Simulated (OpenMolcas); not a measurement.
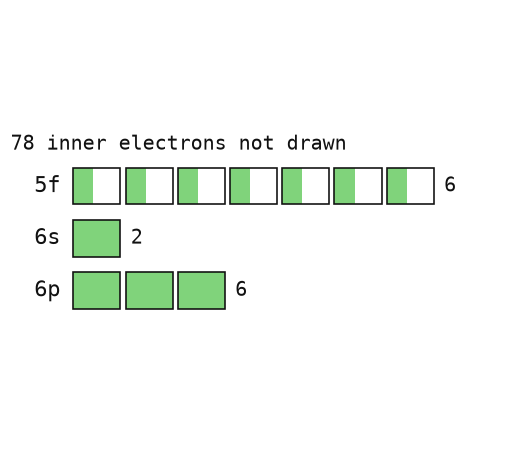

*The outer shells of the leading configuration of the lowest level: a box for each of the 2l + 1 orbitals, shaded by the share of the shell that is filled, with the electron count at the right.*

# Run report: Cm⁴⁺, multiconfigurational calculation (part 1 of 2)

System: Cm⁴⁺, among 6 point charges of −0.5 e at 2.92 Å, trigonal antiprism (D3d), axial distortion 0.97, whose field is part of the energies.
Method: state-averaged CASSCF, active space 6 electrons in the shell 5f, basis ANO-RCC-VDZP, DKH2 scalar Hamiltonian, spin-orbit coupling by RASSI with atomic mean-field integrals (OpenMolcas).

### The input
```
&GATEWAY
Coord
1

Cm 0.0 0.0 0.0
Basis=ANO-RCC-VDZP
Group=XYZ
NoMove
AngMom=0.0 0.0 0.0
AMFI
XField
3 Angstrom 0
0.000000 2.334882 1.753490 -0.500000
2.022067 -1.167441 1.753490 -0.500000
2.022067 1.167441 -1.753490 -0.500000
&SEWARD
&RASSCF
FileOrb=start.orb
Symmetry=1
Spin=7
nActEl=6 0 0
Inactive=21 22
Ras2=0 7
CIRoot=7 7 1
SDav=7
CIMx=300
Iter=120 100
PrWF=0.3
OrbListing=Nothing
MaxOrb=0
>>> COPY $Project.JobIph JOB001
&RASSCF
FileOrb=start.orb
Symmetry=1
Spin=5
nActEl=6 0 0
Inactive=21 22
Ras2=0 7
CIRoot=140 140 1
SDav=140
CIMx=300
Iter=120 100
PrWF=0.3
OrbListing=Nothing
MaxOrb=0
CIOnly
>>> COPY $Project.JobIph JOB002
&RASSCF
FileOrb=start.orb
Symmetry=1
Spin=3
nActEl=6 0 0
Inactive=21 22
Ras2=0 7
CIRoot=162 162 1
SDav=588
CIMx=300
Iter=120 100
PrWF=0.3
OrbListing=Nothing
MaxOrb=0
CIOnly
>>> COPY $Project.JobIph JOB003
&RASSCF
FileOrb=start.orb
Symmetry=1
Spin=1
nActEl=6 0 0
Inactive=21 22
Ras2=0 7
CIRoot=162 162 1
SDav=490
CIMx=300
Iter=120 100
PrWF=0.3
OrbListing=Nothing
MaxOrb=0
CIOnly
>>> COPY $Project.JobIph JOB004
&RASSI
NrOfJobIphs=3 7 91 72
1 2 3 4 5 6 7
1 2 3 4 5 6 7 8 9 10 11 12 13 14 15 16 17 18 19 20 21 22 23 24 25 26 27
28 29 30 31 32 33 34 35 36 37 38 39 40 41 42 43 44 45 46 47 48 49 50 51
52 53 54 55 56 57 58 59 60 61 62 63 64 65 66 67 68 69 70 71 72 73 74 75
76 77 78 79 80 81 82 83 84 85 86 87 88 89 90 91
1 2 3 4 5 6 7 8 9 10 11 12 13 14 15 16 17 18 19 20 21 22 23 24 25 26 27
28 29 30 31 32 33 34 35 36 37 38 39 40 41 42 43 44 45 46 47 48 49 50 51
52 53 54 55 56 57 58 59 60 61 62 63 64 65 66 67 68 69 70 71 72
IphNames
JOB001
JOB002
JOB003
EJob
SpinOrbit
DIPRint=1.0
SOCoupling=1000.0
Subsets=2
Property=9
'ANGMOM' 1 'ANGMOM' 2 'ANGMOM' 3 'MLTPL  1' 1 'MLTPL  1' 2 'MLTPL  1' 3
'AMFI' 1 'AMFI' 2 'AMFI' 3
SOProperty=3
'ANGMOM' 1 'ANGMOM' 2 'ANGMOM' 3
```

The file start.orb holds starting orbitals from an earlier step. A driver script formed the levels outside the program, from RASSI's spin-orbit matrix and the active-space energies, averaged over the components of each term or state.

### Output (extracts)
```
--- SEWARD ---
Basis set label: CM.ANO-RCC...8S7P5D3F1G.

      Electronic valence basis set:
      ------------------
      Associated Effective Charge  96.000000 au
      Associated Actual Charge     96.000000 au
      Nuclear Model: Point charge

      Shell  nPrim  nBasis  Cartesian Spherical Contaminant
         s      26       8        X
         p      23       7        X
         d      17       5                 X
         f      13       3                 X
         g       5       1                 X
                  Relativistic Douglas-Kroll-Hess integrals:
                    - DKH order of Hamiltonian: 2
                    - DKH order of Properties : 0
                  Atomic mean-field integrals
--- RASSCF ---
Wave function specifications:
      -----------------------------

      Number of closed shell electrons          86
      Number of electrons in active shells       6
      Max number of holes in RAS1 space          0
      Max nr of electrons in RAS3 space          0
      Number of inactive orbitals               43
      Number of active orbitals                  7
      Number of secondary orbitals              34
      Spin quantum number                      3.0
      State symmetry                             1
Orbital specifications:
      -----------------------

      Symmetry species                           1   2
                                                ag  au
      Frozen orbitals                            0   0
      Inactive orbitals                         21  22
      Active orbitals                            0   7
      RAS1 orbitals                              0   0
      RAS2 orbitals                              0   7
      RAS3 orbitals                              0   0
      Secondary orbitals                        21  13
      Deleted orbitals                           0   0
      Number of basis functions                 42  42
      Number of CSFs                             7
      Number of root(s) required                 7
      Iter CI   SX   CI       RASSCF       Energy    max ROT     max BLB   max BLB  Level Ln srch  Step   QN
          iter iter root      energy       change     param      element    value   shift minimum  type update
 Nr of preliminary CI iterations:   1
      Total energies have been shifted. Add               -31000.00 au
        1   1    6    0  -190.46161833    0.00E+00   1.02E-01*  21  22 1  4.11E-01*  0.00   0.00    SX    NO
        2   1    6    0  -190.63936113   -1.78E-01*  6.03E-02   18  31 1  1.62E-01*  0.00   0.00    SX    NO
        3   1    5    0  -190.66274873   -2.34E-02*  3.98E-02   20  33 1 -8.87E-02*  0.00   0.00    SX    NO
        4   1    5    0  -190.67272637   -9.98E-03*  2.71E-02   18  31 1  6.06E-02*  0.00   0.00    SX    NO
        5   1    5    0  -190.67664119   -3.91E-03*  1.05E-02   18  31 1 -4.13E-02*  0.00   0.59    LS   YES
        6   1    4    0  -190.68033222   -3.69E-03*  8.15E-04   29  42 2  1.87E-03*  0.00   1.06    QN   YES
        7   1    4    0  -190.68034591   -1.37E-05*  2.78E-05   20  33 2  1.02E-04*  0.00   0.99    QN   YES
        8   1    3    0  -190.68034592   -1.03E-08* -9.29E-06   20  33 2  1.20E-05   0.00   1.01    QN   YES
        9   1    3    0  -190.68034592   -3.53E-10  -1.94E-06   19  32 1 -2.65E-06   0.00   0.84    QN   YES
      Convergence after  9 iterations
       10   1    3    0  -190.68034592   -2.18E-11  -1.94E-06   19  32 1 -2.25E-07   0.00   0.84    QN   YES
      Natural orbitals and occupation numbers for root  1
      sym 2:   1.000000   0.000000   1.000000   1.000000   1.000000   1.000000   1.000000
      Natural orbitals and occupation numbers for root  2
      sym 2:   1.000000   1.000000   1.000000   1.000000   1.000000  -0.000000   1.000000
      Natural orbitals and occupation numbers for root  3
      sym 2:  -0.000000   1.000000   1.000000   1.000000   1.000000   1.000000   1.000000
::    RASSCF root number  1 Total energy: -31190.68062970
::    RASSCF root number  2 Total energy: -31190.68062970
::    RASSCF root number  3 Total energy: -31190.68058649
::    RASSCF root number  4 Total energy: -31190.68036425
::    RASSCF root number  5 Total energy: -31190.68036425
::    RASSCF root number  6 Total energy: -31190.67999798
::    RASSCF root number  7 Total energy: -31190.67984905
--- RASSCF ---
Wave function specifications:
      -----------------------------

      Number of closed shell electrons          86
      Number of electrons in active shells       6
      Max number of holes in RAS1 space          0
      Max nr of electrons in RAS3 space          0
      Number of inactive orbitals               43
      Number of active orbitals                  7
      Number of secondary orbitals              34
      Spin quantum number                      2.0
      State symmetry                             1
Orbital specifications:
      -----------------------

      Symmetry species                           1   2
                                                ag  au
      Frozen orbitals                            0   0
      Inactive orbitals                         21  22
      Active orbitals                            0   7
      RAS1 orbitals                              0   0
      RAS2 orbitals                              0   7
      RAS3 orbitals                              0   0
      Secondary orbitals                        21  13
      Deleted orbitals                           0   0
      Number of basis functions                 42  42
      Number of CSFs                           140
      Number of root(s) required               140
      Iter CI   SX   CI       RASSCF       Energy    max ROT     max BLB   max BLB  Level Ln srch  Step   QN
          iter iter root      energy       change     param      element    value   shift minimum  type update
 Nr of preliminary CI iterations:   1
        1   1    0    0-31190.50311725    0.00E+00   0.00E+00   25  38 2 -1.19E-02*  0.00   0.00    SX    NO
      Natural orbitals and occupation numbers for root  1
      sym 2:   0.951942   0.812025   0.820848   0.829927   0.820848   0.812024   0.952386
      Natural orbitals and occupation numbers for root  2
      sym 2:   0.796506   0.793895   0.846036   0.946605   0.946290   0.854553   0.816115
      Natural orbitals and occupation numbers for root  3
      sym 2:   0.775190   0.885571   0.913152   0.906741   0.925156   0.812628   0.781563
::    RASSCF root number  1 Total energy: -31190.58894532
::    RASSCF root number  2 Total energy: -31190.58890648
::    RASSCF root number  3 Total energy: -31190.58890648
::    RASSCF root number  4 Total energy: -31190.58876730
::    RASSCF root number  5 Total energy: -31190.58876730
::    RASSCF root number  6 Total energy: -31190.57813228
::    RASSCF root number  7 Total energy: -31190.57813228
::    RASSCF root number  8 Total energy: -31190.57807629
::    RASSCF root number  9 Total energy: -31190.57805465
::    RASSCF root number 10 Total energy: -31190.57805465
::    RASSCF root number 11 Total energy: -31190.57795772
::    RASSCF root number 12 Total energy: -31190.57795772
::    RASSCF root number 13 Total energy: -31190.57794145
::    RASSCF root number 14 Total energy: -31190.57782193
::    RASSCF root number 15 Total energy: -31190.57782193
::    RASSCF root number 16 Total energy: -31190.57779923
::    RASSCF root number 17 Total energy: -31190.57749465
::    RASSCF root number 18 Total energy: -31190.57749465
::    RASSCF root number 19 Total energy: -31190.57748229
::    RASSCF root number 20 Total energy: -31190.57747564
::    RASSCF root number 21 Total energy: -31190.57747564
::    RASSCF root number 22 Total energy: -31190.57745304
::    RASSCF root number 23 Total energy: -31190.57266932
::    RASSCF root number 24 Total energy: -31190.57261902
::    RASSCF root number 25 Total energy: -31190.57261902
::    RASSCF root number 26 Total energy: -31190.57256988
::    RASSCF root number 27 Total energy: -31190.57255527
::    RASSCF root number 28 Total energy: -31190.57255527
::    RASSCF root number 29 Total energy: -31190.57238680
::    RASSCF root number 30 Total energy: -31190.57227441
--- RASSCF ---
Wave function specifications:
      -----------------------------

      Number of closed shell electrons          86
      Number of electrons in active shells       6
      Max number of holes in RAS1 space          0
      Max nr of electrons in RAS3 space          0
      Number of inactive orbitals               43
      Number of active orbitals                  7
      Number of secondary orbitals              34
      Spin quantum number                      1.0
      State symmetry                             1
Orbital specifications:
      -----------------------

      Symmetry species                           1   2
                                                ag  au
      Frozen orbitals                            0   0
      Inactive orbitals                         21  22
      Active orbitals                            0   7
      RAS1 orbitals                              0   0
      RAS2 orbitals                              0   7
      RAS3 orbitals                              0   0
      Secondary orbitals                        21  13
      Deleted orbitals                           0   0
      Number of basis functions                 42  42
      Number of CSFs                           588
      Number of root(s) required               162
      Iter CI   SX   CI       RASSCF       Energy    max ROT     max BLB   max BLB  Level Ln srch  Step   QN
          iter iter root      energy       change     param      element    value   shift minimum  type update
 Nr of preliminary CI iterations:   1
        1   1    0    0-31190.49352022    0.00E+00   0.00E+00   25  38 2 -1.31E-02*  0.00   0.00    SX    NO
      Natural orbitals and occupation numbers for root  1
      sym 2:   0.847831   0.850854   0.853593   0.866174   0.859105   0.861969   0.860474
      Natural orbitals and occupation numbers for root  2
      sym 2:   0.853589   0.848416   0.865982   0.861845   0.861029   0.850027   0.859113
      Natural orbitals and occupation numbers for root  3
      sym 2:   0.864175   0.858595   0.851192   0.851192   0.846953   0.858595   0.869297
::    RASSCF root number  1 Total energy: -31190.51236943
::    RASSCF root number  2 Total energy: -31190.51236943
::    RASSCF root number  3 Total energy: -31190.51235931
::    RASSCF root number  4 Total energy: -31190.51075462
::    RASSCF root number  5 Total energy: -31190.51075462
::    RASSCF root number  6 Total energy: -31190.51075368
::    RASSCF root number  7 Total energy: -31190.51075356
::    RASSCF root number  8 Total energy: -31190.51072811
::    RASSCF root number  9 Total energy: -31190.51072811
::    RASSCF root number 10 Total energy: -31190.51070508
::    RASSCF root number 11 Total energy: -31190.51070508
::    RASSCF root number 12 Total energy: -31190.51068194
::    RASSCF root number 13 Total energy: -31190.51068194
::    RASSCF root number 14 Total energy: -31190.51063408
::    RASSCF root number 15 Total energy: -31190.51062797
::    RASSCF root number 16 Total energy: -31190.51057914
::    RASSCF root number 17 Total energy: -31190.51057914
::    RASSCF root number 18 Total energy: -31190.51053430
::    RASSCF root number 19 Total energy: -31190.51053430
::    RASSCF root number 20 Total energy: -31190.51051241
::    RASSCF root number 21 Total energy: -31190.51044373
::    RASSCF root number 22 Total energy: -31190.51043219
::    RASSCF root number 23 Total energy: -31190.51043219
::    RASSCF root number 24 Total energy: -31190.51041727
::    RASSCF root number 25 Total energy: -31190.51041727
::    RASSCF root number 26 Total energy: -31190.51041162
::    RASSCF root number 27 Total energy: -31190.50683010
::    RASSCF root number 28 Total energy: -31190.50682663
::    RASSCF root number 29 Total energy: -31190.50679123
::    RASSCF root number 30 Total energy: -31190.50679123
--- RASSCF ---
Wave function specifications:
      -----------------------------

      Number of closed shell electrons          86
      Number of electrons in active shells       6
      Max number of holes in RAS1 space          0
      Max nr of electrons in RAS3 space          0
      Number of inactive orbitals               43
      Number of active orbitals                  7
      Number of secondary orbitals              34
      Spin quantum number                      0.0
      State symmetry                             1
Orbital specifications:
      -----------------------

      Symmetry species                           1   2
                                                ag  au
      Frozen orbitals                            0   0
      Inactive orbitals                         21  22
      Active orbitals                            0   7
      RAS1 orbitals                              0   0
      RAS2 orbitals                              0   7
      RAS3 orbitals                              0   0
      Secondary orbitals                        21  13
      Deleted orbitals                           0   0
      Number of basis functions                 42  42
      Number of CSFs                           490
      Number of root(s) required               162
      Iter CI   SX   CI       RASSCF       Energy    max ROT     max BLB   max BLB  Level Ln srch  Step   QN
          iter iter root      energy       change     param      element    value   shift minimum  type update
 Nr of preliminary CI iterations:   1
        1   1    0    0-31190.45123477    0.00E+00   0.00E+00   25  38 2 -1.60E-02*  0.00   0.00    SX    NO
      Natural orbitals and occupation numbers for root  1
      sym 2:   0.852326   0.854353   0.860869   0.860869   0.857513   0.852326   0.861743
      Natural orbitals and occupation numbers for root  2
      sym 2:   0.545124   0.862808   1.038742   1.038733   0.963055   0.539397   1.012142
      Natural orbitals and occupation numbers for root  3
      sym 2:   0.539353   0.862808   1.038737   1.038738   0.963055   0.545167   1.012142
::    RASSCF root number  1 Total energy: -31190.47826930
::    RASSCF root number  2 Total energy: -31190.47761074
::    RASSCF root number  3 Total energy: -31190.47761074
::    RASSCF root number  4 Total energy: -31190.47760880
::    RASSCF root number  5 Total energy: -31190.47760880
::    RASSCF root number  6 Total energy: -31190.47760750
::    RASSCF root number  7 Total energy: -31190.47760744
::    RASSCF root number  8 Total energy: -31190.47743930
::    RASSCF root number  9 Total energy: -31190.47743909
::    RASSCF root number 10 Total energy: -31190.47743428
::    RASSCF root number 11 Total energy: -31190.47743428
::    RASSCF root number 12 Total energy: -31190.47740131
::    RASSCF root number 13 Total energy: -31190.47740131
::    RASSCF root number 14 Total energy: -31190.47733949
::    RASSCF root number 15 Total energy: -31190.47733799
::    RASSCF root number 16 Total energy: -31190.47728329
::    RASSCF root number 17 Total energy: -31190.47728329
::    RASSCF root number 18 Total energy: -31190.47722934
::    RASSCF root number 19 Total energy: -31190.47722934
::    RASSCF root number 20 Total energy: -31190.47718197
::    RASSCF root number 21 Total energy: -31190.47717854
::    RASSCF root number 22 Total energy: -31190.47714124
::    RASSCF root number 23 Total energy: -31190.47714124
::    RASSCF root number 24 Total energy: -31190.47711614
::    RASSCF root number 25 Total energy: -31190.47711614
::    RASSCF root number 26 Total energy: -31190.47710746
::    RASSCF root number 27 Total energy: -31190.47162425
::    RASSCF root number 28 Total energy: -31190.47162425
::    RASSCF root number 29 Total energy: -31190.47156414
::    RASSCF root number 30 Total energy: -31190.47156301
```

(Continued in part 2.) Outcome of the run: converged.

The OpenMolcas run behind this took 6.6 min on one thread (processor not recorded).
